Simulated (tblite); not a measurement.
System: CaWO₄, space group I4_1/a (No. 88).

Structure:
```xyz
24
Lattice="5.2448 0.0000 0.0000 0.0000 5.2448 0.0000 0.0000 0.0000 11.3813" Properties=species:S:1:pos:R:3 pbc="T T T"
W     2.6224    2.6224    0.0000
W     0.0000    0.0000    5.6906
W     2.6224    0.0000    2.8453
W     0.0000    2.6224    8.5360
Ca    0.0000    0.0000    0.0000
Ca    2.6224    2.6224    5.6906
Ca    0.0000    2.6224    2.8453
Ca    2.6224    0.0000    8.5360
O     3.8741    0.7973    1.8934
O     3.9931    1.8251    7.5840
O     4.4475    1.2517    4.7387
O     3.4197    1.3707   10.4294
O     1.3707    1.8251    0.9519
O     1.2517    0.7973    6.6426
O     0.7973    1.3707    9.4879
O     1.8251    1.2517    3.7973
O     1.2517    3.4197    7.5840
O     1.3707    4.4475    1.8934
O     1.8251    3.8741   10.4294
O     0.7973    3.9931    4.7387
O     3.9931    4.4475    6.6426
O     3.8741    3.4197    0.9519
O     3.4197    3.9931    3.7973
O     4.4475    3.8741    9.4879
```

Calculation (tblite 0.8.0): tight-binding or semiempirical theory, no spin polarisation; energies at scaled volumes of the given cell, shape and fractions fixed, counted from the fit's minimum, third-order Birch-Murnaghan fit. Level: GFN1-xTB.

| setting | value |
| --- | --- |
| k mesh | 1×1×1 |
| occupations | Fermi–Dirac |
| smearing width | 0.05 eV |
| potentials | the method's own minimal valence basis |
| program settings | supercell 1,1,1, atoms in supercell 24 |

What does the calculation give for the energy against volume? The volume takes the values 12.26, 12.52, 12.78, 13.04, 13.31, 13.57, 13.83 Å³/atom.

A third-order Birch–Murnaghan fit gives V0 = 12.64 Å³/atom, B0 = 134 GPa and B′ = 4.5. The energy is 4.92 meV/atom at volume 12.26 Å³/atom and 39.71 meV/atom at 13.83 Å³/atom; the lowest computed point is at volume 12.52 Å³/atom (0.43 meV/atom).

| volume (Å³/atom) | energy (meV/atom) |
| --- | --- |
| 12.26 | 4.92 |
| 12.52 | 0.43 |
| 12.78 | 0.69 |
| 13.04 | 5.19 |
| 13.31 | 13.47 |
| 13.57 | 25.03 |
| 13.83 | 39.71 |

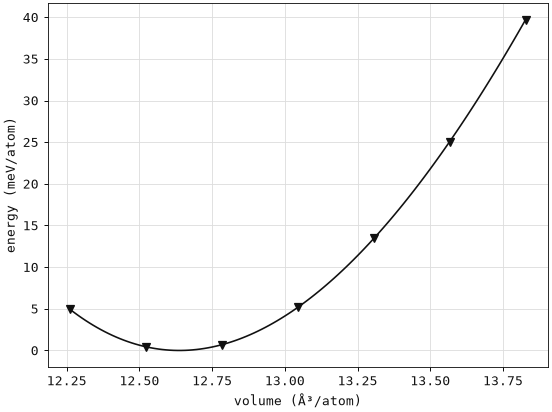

Caveats: gamma point supercell; settings unsound, not the property of this crystal; shape and atomic fractions are frozen while scaling, which makes layered, chain and framework solids too stiff.

Run time: the tblite run behind this took 6.8 s (wall time) on one thread of Arm Neoverse V2. The host was shared, so the time is rough.
